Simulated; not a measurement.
# Phonon branches of AlRh

AlRh, cubic, space group Pm3̄m (No. 221), with a = 2.972 Å. The phonons were computed with PBEsol from force constants that density-functional perturbation theory gave on 4 × 4 × 4 wavevectors (a plane-wave cutoff of 420 eV and 16 × 16 × 16 k-points), at the computed lattice constants. The density of states beside it is slightly smoothed.

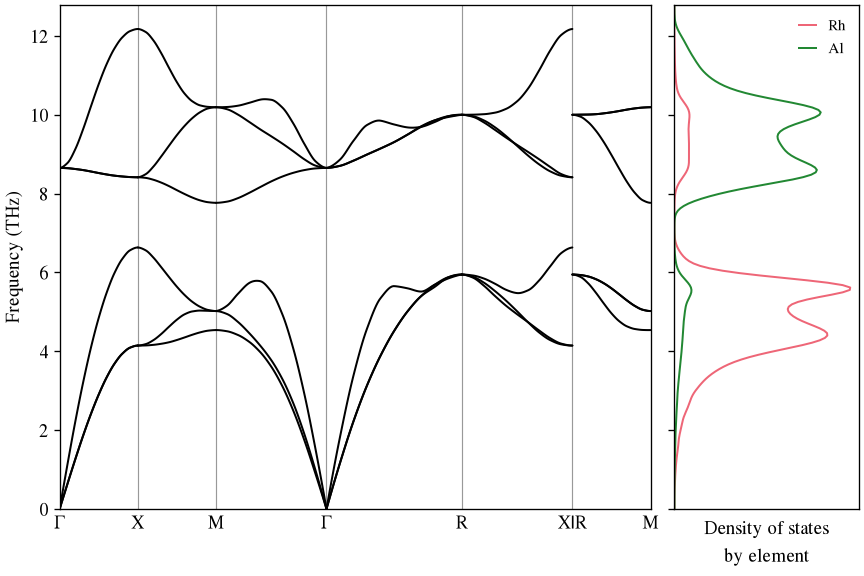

With two atoms in the primitive cell there are six branches, three of them acoustic. On the lines shown the spectrum ends at 12.18 THz, at X. Between 6.63 and 7.77 THz there are no modes; this gap parts the acoustic from the optical branches. Rh has most of the kinetic energy under the gap (about 90 %), Al over it (about 90 %). Half of the modes lie below 6.63 THz. The slopes of the acoustic branches next to Γ give speeds of sound towards X of 3.8 km/s for the two transverse waves and 6.7 km/s for the longitudinal one. Along Γ–X, for example, the two lowest branches coincide: they are the transverse acoustic pair, which reaches 4.15 THz at X.

The structure is taken as given: this run doesn't tell whether it is the form that the compound takes at room conditions.

Run time: 4.4 min on 4 threads of Arm Neoverse V1, shared host (DFPT phonons, PBEsol, AlRh, 2 atoms, k-mesh 16×16×16, cutoff 420 eV, q-mesh 4×4×4).
